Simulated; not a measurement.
# Atomic calculation for V¹²⁺

System: the V¹²⁺ ion in the configuration [Ne] 3s1 (high spin).
Method: scalar-relativistic Kohn-Sham, PBEsol, spin-polarised, spherical densities, finite nucleus (the in-house radial solver).

**Input file**
```
Z 23
configuration [Ne] 3s1 3p0 4s0
relativity scalar-relativistic
functional pbe_sol,pbe_sol
spin polarised
nucleus finite rms 3.6002 fm
c 137.035999084
```

Energies in input and log are in hartree, lengths in bohr (the nuclear radius in fm).

Launched within a batch (the task file carries these settings):
```bash
python <driver script> task.json out
```

**Log**
```
1s      1   1.0000        -209.21850641
2s      1   1.0000         -33.67299041
2p      1   3.0000         -30.13691877
3s      1   1.0000         -11.94826565
3p      1   0.0000         -10.91304799
4s      1   0.0000          -6.02115251
1s      2   1.0000        -209.19164270
2s      2   1.0000         -33.63698517
2p      2   3.0000         -30.10376040
3s      2   0.0000         -11.70622648
3p      2   0.0000         -10.67660404
4s      2   0.0000          -5.84792306
Etot -888.7995110126517
Ekin 897.7730205041366
Encl -1972.5021002081985
Eh 221.19169113197154
Exc -35.26212244056131
err 2.2797990086633096e-10
it 15
```

**Orbitals**

| orbital | occupation | energy (eV) | ⟨r⟩ (bohr) | outer maximum (bohr) |
| --- | --- | --- | --- | --- |
| 1s up | 1 | −5693.1 | 0.06645 | 0.0435 |
| 1s down | 1 | −5692.4 | 0.06645 | 0.0435 |
| 2s up | 1 | −916.289 | 0.3045 | 0.254 |
| 2s down | 1 | −915.309 | 0.3043 | 0.254 |
| 2p up | 3 | −820.067 | 0.2695 | 0.206 |
| 2p down | 3 | −819.165 | 0.2692 | 0.206 |
| 3s up | 1 | −325.129 | 0.7955 | 0.741 |
| 3s down | 0 | −318.543 | 0.7925 | 0.737 |
| 3p up | 0 | −296.959 | 0.7932 | 0.734 |
| 3p down | 0 | −290.525 | 0.7893 | 0.729 |
| 4s up | 0 | −163.844 | 1.526 | 1.53 |

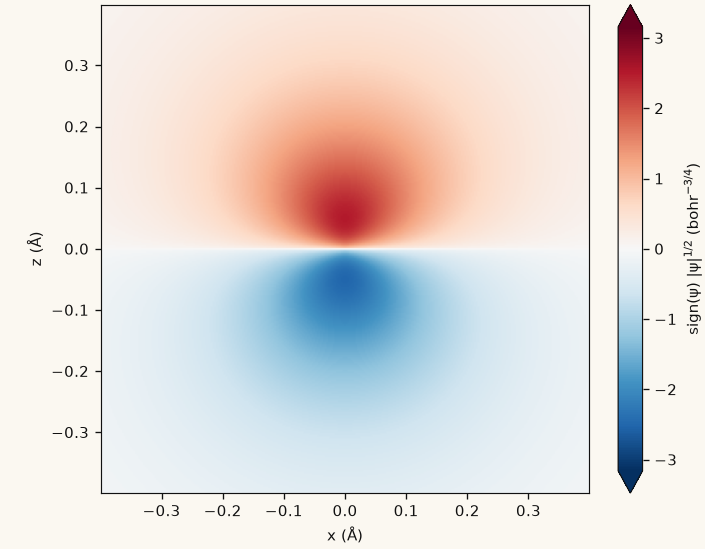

*The 2p(z) orbital of up spin. In the xz plane through the nucleus, the colour gives the signed square root of ψ. (1 bohr = 0.529 Å.) The radial function comes from the spherical calculation and is multiplied by a real spherical harmonic; the overall sign is chosen so that the largest lobe of P(r) is positive; at the scalar-relativistic level it is the large component.*

It has the nodal plane xy and no radial node. The maximum of P² lies at 0.206 bohr, ⟨r⟩ = 0.270 bohr, 90 % of the charge lies within 0.441 bohr, and the eigenvalue is −820.1 eV, with 3 electrons in the shell for this spin.

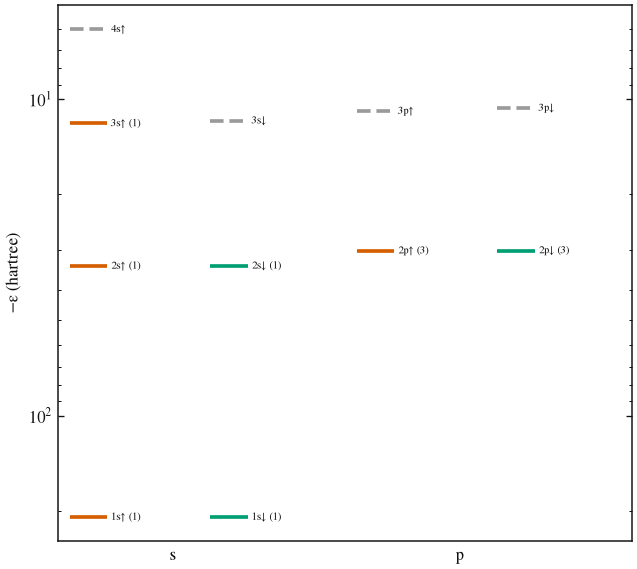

*The occupied levels and a few empty ones, on a logarithmic scale of binding energy, are drawn by angular momentum (occupations in brackets, up spins at the left of each column and down spins at the right, empty levels dashed).*

The highest occupied level is 3s up at −11.95 hartree. From the top down the occupied levels run 3s up (−11.95 hartree), 2p down (−30.10 hartree), 2p up (−30.14 hartree), 2s down (−33.64 hartree), 2s up (−33.67 hartree), 1s down (−209.2 hartree), 1s up (−209.2 hartree). The lowest empty level drawn is 3s down at −11.71 hartree. The largest exchange splitting (down less up) among the shells drawn in both spins is that of 3s, 0.242 hartree. The semi-empirical ionisation energy (NIST) is 336.3 eV; minus the highest level, 325.1 eV, lies 3.3 % below it.

**Results in brief**

- outcome: converged
- total energy: −888.799511 hartree
- kinetic energy: 897.773021 hartree
- electron–nucleus energy: −1972.5021 hartree
- Hartree energy: 221.191691 hartree
- exchange–correlation energy: −35.262122 hartree
- radius at density 0.001 e/bohr³: 1.65 bohr
- SCF iterations: 15
- hardware: 1 thread of AMD EPYC, 163 GiB of memory available, shared host

Time and hardware: the run behind this needed 0.1 s (wall time) on one thread of AMD EPYC 7R43. The machine was shared, so the time is rough.
